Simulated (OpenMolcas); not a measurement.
**BPW91/3-21G (C-PCM dichloroethane) run of SiHSBr (SMILES S[Si]Br)**

Aim: the adiabatic singlet–triplet gap of SiHSBr at BPW91/3-21G (C-PCM dichloroethane), from 2 runs. 

Program for the calculation: OpenMolcas 26.06.

4 further runs of the same task are left out: 1 that didn't finish, 3 set aside as unsound or not needed.

**1. The structure to begin with**

The species is SiHSBr (4 atoms), meant as a singlet with charge 0. As SMILES, `S[Si]Br`. All atoms were displaced at random from a relaxed shape. The run starts from this shape.

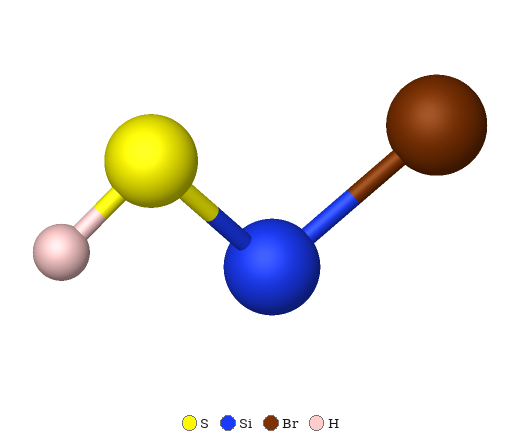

Viewed from a chosen angle; sulfur yellow, silicon blue, bromine brown, hydrogen pink.

**2. A geometry optimisation at BPW91/3-21G (C-PCM dichloroethane)**

File coord.xyz:

```xyz
4

S     -0.103356     0.972121    -0.597486
Si    -0.289806    -0.916361     0.397261
Br     1.886508    -1.115455     1.079900
H     -1.412397     1.007218    -0.918471
```

File run.input:

```
* BrHSSi Kohn-Sham DFT
>>> EXPORT MOLCAS_PRINT=2
&GATEWAY
Coord
coord.xyz
Basis
3-21G
Group
NoSym
RF-Input
PCM-Model
Solvent=dichloroethane
Conductor
End of RF-Input
>>> EXPORT MOLCAS_MAXITER=60
>>> Do While
&SEWARD
&SCF
KSDFT
2
1.0 GGA_X_B88
1.0 GGA_C_PW91
PrOrbitals
0
&SLAPAF
>>> EndDo
```

Run with:

```
export MOLCAS_MEM=1860
pymolcas run.input > run.log
```

The log of the run:

```text
--- Start Module: gateway ---

                                              &GATEWAY

                       available to each process: 1.9 GB of memory, 1 thread

++    Symmetry information:
      ---------------------

                    Character Table for C1

                             E
                    a        1  x, y, xy, Rz, z, xz, Ry, yz, Rx, I
--

++    Basis set information:
      ----------------------

      Basis set label: S.3-21G.........

      Electronic valence basis set:
      ------------------
      Associated Effective Charge  16.000000 au
      Associated Actual Charge     16.000000 au
      Nuclear Model: Point charge

      Shell  nPrim  nBasis  Cartesian Spherical Contaminant
         s       9       4        X
         p       6       3        X

      Basis set label: SI.3-21G.........

      Electronic valence basis set:
      ------------------
      Associated Effective Charge  14.000000 au
      Associated Actual Charge     14.000000 au
      Nuclear Model: Point charge

      Shell  nPrim  nBasis  Cartesian Spherical Contaminant
         s       9       4        X
         p       6       3        X

      Basis set label: BR.3-21G.........

      Electronic valence basis set:
      ------------------
      Associated Effective Charge  35.000000 au
      Associated Actual Charge     35.000000 au
      Nuclear Model: Point charge

      Shell  nPrim  nBasis  Cartesian Spherical Contaminant
         s      12       5        X
         p       9       4        X
         d       3       1        X

      Basis set label: H.3-21G.........

      Electronic valence basis set:
      ------------------
      Associated Effective Charge   1.000000 au
      Associated Actual Charge      1.000000 au
      Nuclear Model: Point charge

      Shell  nPrim  nBasis  Cartesian Spherical Contaminant
         s       3       2        X
--

++    Molecular structure info:
      -------------------------

                    ************************************************
                    **** Cartesian Coordinates / bohr, angstrom ****
                    ************************************************

     Center  Label                x              y              z                     x              y              z
        1      S1              -0.195315       1.837042      -1.129085             -0.103356       0.972121      -0.597486
        2      SI2             -0.547654      -1.731671       0.750714             -0.289806      -0.916361       0.397261
        3      BR3              3.564983      -2.107904       2.040715              1.886508      -1.115455       1.079900
        4      H4              -2.669044       1.903366      -1.735659             -1.412397       1.007218      -0.918471

                    ***************************************
                    *    InterNuclear Distances / bohr    *
                    ***************************************

               1 S1            2 SI2           3 BR3           4 H4
    1 S1       0.000000
    2 SI2      4.048890        0.000000
    3 BR3      6.304766        4.326597        0.000000
    4 H4       2.547875        4.888337        8.319518        0.000000

                    *******************************************
                    *    InterNuclear Distances / angstrom    *
                    *******************************************

               1 S1            2 SI2           3 BR3           4 H4
    1 S1       0.000000
    2 SI2      2.142580        0.000000
    3 BR3      3.336339        2.289536        0.000000
    4 H4       1.348277        2.586797        4.402499        0.000000
--

            Nuclear Potential Energy            270.74916046 au

--- Stop Module: gateway /rc=_RC_ALL_IS_WELL_ ---

>>> EXPORT MOLCAS_MAXITER = 60

--- Start Module: seward ---

                                              &SEWARD

                       available to each process: 1.9 GB of memory, 1 thread

               SEWARD will generate:
                  Multipole Moment integrals up to order  2
                  Kinetic Energy integrals
                  Nuclear Attraction integrals (point charge)
                  One-Electron Hamiltonian integrals
                  Velocity integrals
                  Reaction Field integrals (PCM)
                  Orbital angular momentum around (  1.8380  -1.1020   1.0309 )
                  Velocity quadrupole around (  1.8380  -1.1020   1.0309 )
                  Two-Electron Repulsion integrals

                   Integrals are discarded if absolute value <: 1.00E-14
                   Integral cutoff threshold is set to       <: 1.00E-16

            Nuclear Potential Energy            270.74916046 au

      Basis set specifications :
      Symmetry species         a
      Basis functions           51

--- Stop Module: seward /rc=_RC_ALL_IS_WELL_ ---

--- Start Module: scf ---

                                                &SCF

                       available to each process: 1.9 GB of memory, 1 thread

 ###############################################################################
 ###     Minimized-density-differences option turned off!                    ###
 ###############################################################################
++    Input section:
      --------------

      Header of the integral files:

[... 83 lines left out ...]
++ Convergence information
[... 24 lines left out ...]
 *                                             SCF/KS-DFT Program, Final results                                             *
[... 121 lines left out ...]
 Convergence test a la Schlegel.
[... 2 lines left out ...]
 Convergence criterion on energy change <=: 0.0E+00
[... 39 lines left out ...]
       +  Value      Threshold Converged? +  Value      Threshold Converged? +
[... 86 lines left out ...]
       +  Value      Threshold Converged? +  Value      Threshold Converged? +
[... 66 lines left out ...]
       +  Value      Threshold Converged? +  Value      Threshold Converged? +
[... 67 lines left out ...]
       +  Value      Threshold Converged? +  Value      Threshold Converged? +
[... 68 lines left out ...]
       +  Value      Threshold Converged? +  Value      Threshold Converged? +
[... 70 lines left out ...]
       +  Value      Threshold Converged? +  Value      Threshold Converged? +
[... 71 lines left out ...]
       +  Value      Threshold Converged? +  Value      Threshold Converged? +
[... 69 lines left out ...]
       +  Value      Threshold Converged? +  Value      Threshold Converged? +
[... 70 lines left out ...]
       +  Value      Threshold Converged? +  Value      Threshold Converged? +
[... 69 lines left out ...]
       +  Value      Threshold Converged? +  Value      Threshold Converged? +
[... 69 lines left out ...]
       +  Value      Threshold Converged? +  Value      Threshold Converged? +
[... 68 lines left out ...]
       +  Value      Threshold Converged? +  Value      Threshold Converged? +
[... 68 lines left out ...]
       +  Value      Threshold Converged? +  Value      Threshold Converged? +
[... 68 lines left out ...]
       +  Value      Threshold Converged? +  Value      Threshold Converged? +
[... 69 lines left out ...]
       +  Value      Threshold Converged? +  Value      Threshold Converged? +
[... 68 lines left out ...]
       +  Value      Threshold Converged? +  Value      Threshold Converged? +
[... 68 lines left out ...]
       +  Value      Threshold Converged? +  Value      Threshold Converged? +
[... 69 lines left out ...]
       +  Value      Threshold Converged? +  Value      Threshold Converged? +
[... 68 lines left out ...]
       +  Value      Threshold Converged? +  Value      Threshold Converged? +
[... 68 lines left out ...]
       +  Value      Threshold Converged? +  Value      Threshold Converged? +
[... 68 lines left out ...]
       +  Value      Threshold Converged? +  Value      Threshold Converged? +
[... 68 lines left out ...]
       +  Value      Threshold Converged? +  Value      Threshold Converged? +
[... 69 lines left out ...]
       +  Value      Threshold Converged? +  Value      Threshold Converged? +
[... 68 lines left out ...]
       +  Value      Threshold Converged? +  Value      Threshold Converged? +
[... 68 lines left out ...]
       +  Value      Threshold Converged? +  Value      Threshold Converged? +
[... 68 lines left out ...]
       +  Value      Threshold Converged? +  Value      Threshold Converged? +
[... 68 lines left out ...]
       +  Value      Threshold Converged? +  Value      Threshold Converged? +
[... 68 lines left out ...]
       +  Value      Threshold Converged? +  Value      Threshold Converged? +
[... 68 lines left out ...]
       +  Value      Threshold Converged? +  Value      Threshold Converged? +
[... 69 lines left out ...]
       +  Value      Threshold Converged? +  Value      Threshold Converged? +
[... 68 lines left out ...]
       +  Value      Threshold Converged? +  Value      Threshold Converged? +
[... 68 lines left out ...]
       +  Value      Threshold Converged? +  Value      Threshold Converged? +
[... 68 lines left out ...]
       +  Value      Threshold Converged? +  Value      Threshold Converged? +
[... 68 lines left out ...]
       +  Value      Threshold Converged? +  Value      Threshold Converged? +
[... 68 lines left out ...]
       +  Value      Threshold Converged? +  Value      Threshold Converged? +
[... 68 lines left out ...]
       +  Value      Threshold Converged? +  Value      Threshold Converged? +
[... 17 lines left out ...]
  NOTE: on convergence the final predicted structure will be printed here.
[... 87 lines left out ...]
      Nuclear repulsion energy =  244.79008861
[... 2 lines left out ...]
++    Orbital specifications:
      -----------------------

      Symmetry species               1
                                     a
      Frozen orbitals                0
      Occupied orbitals             33
      Secondary orbitals            18
      Deleted orbitals               0
      Total number of orbitals      51
      Number of basis functions     51
--

      Molecular charge                           0.000

      Polarizable Continuum Model (PCM) activated
      Solvent: dichloroethane
      Version: Conductor
      Average area for surface element on the cavity boundary: 0.4000 angstrom^2
      Minimum radius for added spheres: 0.2000 angstrom
      Calculation type: equilibrium

      Numerical integration parameters
      --------------------------------
      Radial quadrature type:                         MHL
      Size of radial grid:                            75
      Lebedev angular grid:                           29
      Angular grid pruned with the crowding factor:  3.00E+00
                                 and fading factor:  6.00E+00
      Screening threshold for integral computation:   1.00E-11
      Radial quadrature accuracy:                     1.00E-25
      Maximum batch size:                             128
      AO values are stored on disk
      The same grid will be used for all iterations.

      DFT functional specifications
      -----------------------------
      Using Libxc version: 6.2.2
      Please cite the following reference:
      S. Lehtola, C. Steigemann, M. J.T. Oliveira, and M. A.L. Marques.,  SoftwareX 7, 1–5 (2018) doi:10.1016/j.softx.2017.11.002

      * Becke 88
        - A. D. Becke.,  Phys. Rev. A 38, 3098 (1988) doi:10.1103/PhysRevA.38.3098
      * Perdew & Wang 91
        - J. P. Perdew. In P. Ziesche and H. Eschrig, editors, Proceedings of the 75. WE-Heraeus-Seminar and 21st Annual International Symposium on Electronic Structure of Solids, 11. Berlin, 1991. Akademie Verlag. doi:
        - J. P. Perdew, J. A. Chevary, S. H. Vosko, K. A. Jackson, M. R. Pederson, D. J. Singh, and C. Fiolhais.,  Phys. Rev. B 46, 6671 (1992) doi:10.1103/PhysRevB.46.6671
        - J. P. Perdew, J. A. Chevary, S. H. Vosko, K. A. Jackson, M. R. Pederson, D. J. Singh, and C. Fiolhais.,  Phys. Rev. B 48, 4978 (1993) doi:10.1103/PhysRevB.48.4978.2

++    Optimization specifications:
      ----------------------------

      SCF Algorithm: Conventional
      D(i)-D(i-1) density differences are used
      Number of density matrices in core                 5
      Maximum number of NDDO SCF iterations            400
      Maximum number of HF SCF iterations              400
      Threshold for SCF energy change             1.00E-09
      Threshold for density matrix                1.00E-04
      Threshold for Fock matrix                   1.50E-04
      Threshold for linear dependence             1.00E-09
      Threshold at which DIIS is turned on        1.50E-01
      Maximum depth in the DIIS procedure                5
      Maximum depth in the BFGS Hessian update          30
      Threshold at which QNR/C2DIIS is turned on  7.50E-02
      Threshold for Norm(delta) (QNR/C2DIIS)      1.00E-03
      All orbitals punched on: SCFORB
--

      Detected old SCF orbitals

++ Convergence information
                                   [...]      iterations: Energy and convergence statistics

Iter     Tot. [...]      One-elec.       Two-elec.     Energy      Max Dij or  Max Fij      DNorm      TNorm      AccCon     Time
         Energy          Energy          Energy        Change      Delta Norm                                                in Sec.

 The total and one-electron energies are shifted by a value of      3000. a.u.

   1  -246.804783164 -1452.246489022  1308.763608276   0.00E+00    3.79E-04*   6.47E-05     1.27E+01   4.25E+02   None         0.
   2  -246.804783226 -1452.246454384  1308.763573576  -6.24E-08*   6.90E-05    7.67E-06     1.61E-03   4.25E+02   EDIIS        0.
   3  -246.804783226 -1452.247518621  1308.764637813   4.22E-10*   2.39E-05    4.32E-06     3.73E-04   4.25E+02   c2DIIS       0.
   4  -246.804783228 -1452.246576032  1308.763695223  -2.24E-09*   1.93E-05    1.64E-06     1.25E-04   4.25E+02   QNRc2DIIS    0.
   5  -246.804783228 -1452.246859020  1308.763978211   1.00E-10*   1.21E-05    2.95E-06     7.61E-05   4.25E+02   QNRc2DIIS    0.
   6  -246.804783228 -1452.246759730  1308.763878920  -1.68E-10    1.34E-06    3.93E-07     4.54E-05   4.25E+02   QNRc2DIIS    0.

       Convergence after   6 Iterations
--

 *****************************************************************************************************************************
 *                                             SCF/KS-DFT Program, Final results                                             *
 *                                                       Final Results                                                       *
 *****************************************************************************************************************************

::    Total KS-DFT energy                           -3246.8047832284
      One-electron energy                           -4452.2467597295
      Two-electron energy                            1308.7638789196
      Nuclear repulsion energy                       -103.3219024185
      Kinetic energy (interpolated)                  3250.0816913233
      Virial theorem                                    0.9989917459
      Total spin, S(S+1)                                0.0000000000
      Total spin, S                                     0.0000000000
      Max non-diagonal density matrix element           0.0000011986
      Max non-diagonal Fock matrix element              0.0000001793

      No orbitals printed

++    Molecular charges:
      ------------------

      Mulliken charges per centre
      ---------------------------

                S1      SI2     BR3     H4
      Total   16.5350 13.1150 35.4479  0.9021

      N-E     -0.5350  0.8850 -0.4479  0.0979

      Total electronic charge=   66.000000

      Total            charge=   -0.000000
--

++    Molecular properties:
      ---------------------

      Charge (e):
                      =   -0.0000
      Dipole Moment (debye):
      Origin of the operator (angstrom)=    1.0484   -0.5999    0.5749
                   X= -7.1199E+00               Y= -3.9051E+00               Z=  2.9464E-01           Total=  8.1259E+00
      Quadrupole Moment (debye*angstrom):
      Origin of the operator (angstrom)=    1.0484   -0.5999    0.5749
                  XX= -3.6093E+01              XY=  4.7557E+00              XZ= -1.2065E-01              YY= -4.9886E+01
                  YZ=  3.5410E+00              ZZ= -4.7564E+01
      In traceless form (debye*angstrom)
                  XX=  1.2632E+01              XY=  7.1335E+00              XZ= -1.8098E-01              YY= -8.0580E+00
                  YZ=  5.3114E+00              ZZ= -4.5743E+00
--

--- Stop Module: last_energy /rc=_RC_ALL_IS_WELL_ ---
--- Module last_energy spent 2 seconds ---

>>> END DO

.##################.
.# Happy landing! #.
.##################.

    Timing: Wall=169.63 User=140.78 System=20.74
```

Run time: 2.8 min. Hardware: 1 thread of Intel Xeon Platinum 8488C (Sapphire Rapids), shared host; peak memory 0.39 GiB.

Steps, from the record of the run:

```
step  energy from the first frame kept (eV)  largest force (eV/Å)
   0                                 0.0000                3.7324
   2                                -0.6626                1.3714
   4                                -0.7766                0.1778
   6                                -0.7761                0.1769
   8                                -0.7765                0.0712
  10                                -0.7755                0.1421
  12                                -0.7754                0.1447
  14                                -0.7592                0.1613
  16                                -0.7752                0.1353
  18                                -0.7772                0.1140
  20                                -0.7672                0.1246
  22                                -0.7779                0.1126
  24                                -0.7681                0.1683
  26                                -0.7768                0.0618
  28                                -0.7729                0.0699
  30                                -0.7731                0.0438
  32                                -0.7732                0.0498
  34                                -0.7688                0.1393
  35                                -0.7732                0.0547
```

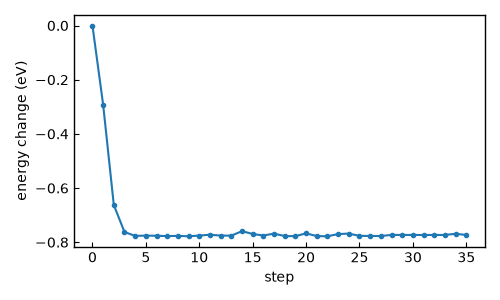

Energy along the run.

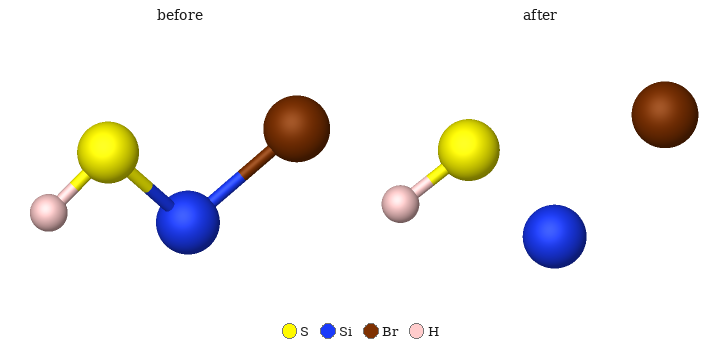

Before and after, at one scale.

After the run. Bond lengths: S1–Si2 2.472 Å, Si2–Br3 2.623 Å, S1–H4 1.392 Å. Angles: S1–Si2–Br3 85.7°, Si2–S1–H4 97.6°.

(Continued in part 2 of 2.)
